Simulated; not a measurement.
# Zone-centre vibrations of HfO₂

HfO₂, cubic, space group Fm3̄m (No. 225), a = 5.002 Å. The modes were computed with LDA by linear response (a plane-wave cutoff of 420 eV and 8 × 8 × 8 k-points), at the computed lattice constants. Each line is drawn with a width of 8 cm⁻¹, chosen for the plot; the lines are those of transverse modes, and the longitudinal ones of polar modes lie higher.

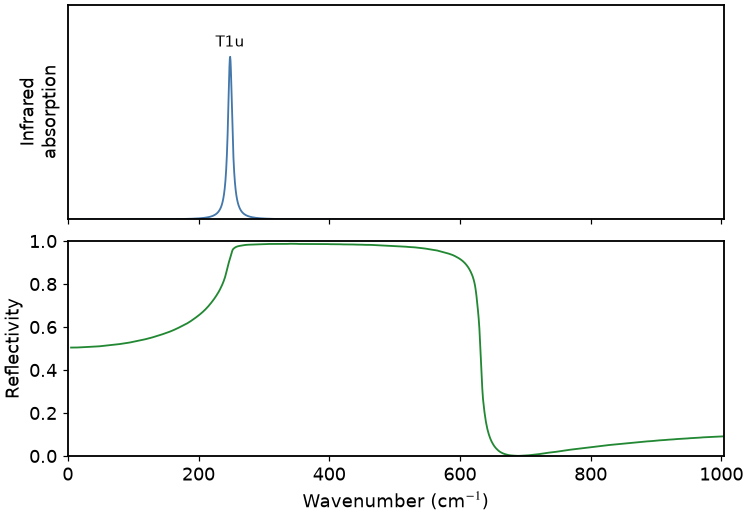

The primitive cell has three atoms, so there are 6 optical modes at the zone centre; they fall on two frequencies. Only the T1u mode at 248.3 cm⁻¹ shows in the infrared spectrum. The vibrations raise the dielectric constant from 5.40 (electrons alone) to 34.8. By the Lyddane–Sachs–Teller relation the longitudinal partner of the single infrared mode then lies at 630 cm⁻¹. More than 80 % of the light is reflected from about 235 to 620 cm⁻¹: the reststrahlen band. The reflectivity treats each mode as an oscillator whose damping is assumed to be 2 % of its frequency. Away from the zone centre this structure has imaginary frequencies with LDA, so it isn't stable at this level.

| frequency (cm⁻¹) | modes | symmetry | infrared (strongest = 100) |
| --- | --- | --- | --- |
| 248.3 | 3 | T1u | 100 |
| 596.5 | 3 | T2g | 0 |

Pure HfO₂ takes this form only at high temperature.

Cost of the run (DFPT phonons, LDA, HfO2, 3 atoms, k-mesh 8×8×8, cutoff 420 eV): 8.9 s of wall time on 4 threads of Arm Neoverse V2, shared host.
